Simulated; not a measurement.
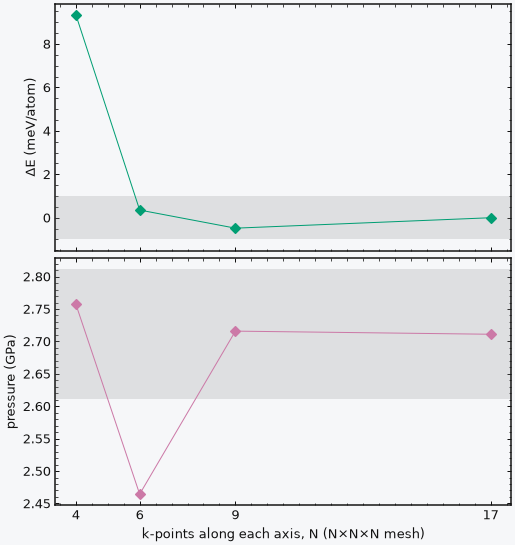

Scan of the k-point mesh.
System: MnSe (F-43m, 2 atoms in the cell).
Method: DFT, PBE, PAW with the program's default frozen-core files, scalar-relativistic; cutoff 420 eV, Fermi–Dirac smearing of 0.05 eV, collinear spins.
ΔE is the free energy less its value at the densest setting, 17×17×17.
Dashed lines or grey bands mark the tolerance: 1 meV/atom and 0.1 GPa.

### From which setting is the free energy converged to 1 meV/atom?

The free energy is within 1 meV/atom of the densest setting's value from 6×6×6 on. It is off by +9.3 meV/atom at 4×4×4.

### And the pressure, to 0.1 GPa?

The pressure is within 0.1 GPa of the densest setting's value from 9×9×9 on. The agreement at 4×4×4 is by chance. It is 2.76 GPa at 4×4×4, 2.46 GPa at 6×6×6 and 2.71 GPa at 17×17×17.

Run times: 4 timed runs behind this (inputs of 2 atoms) needed 4.2 to 39 s of wall time each, on one thread (processor not recorded). The program was a development build.
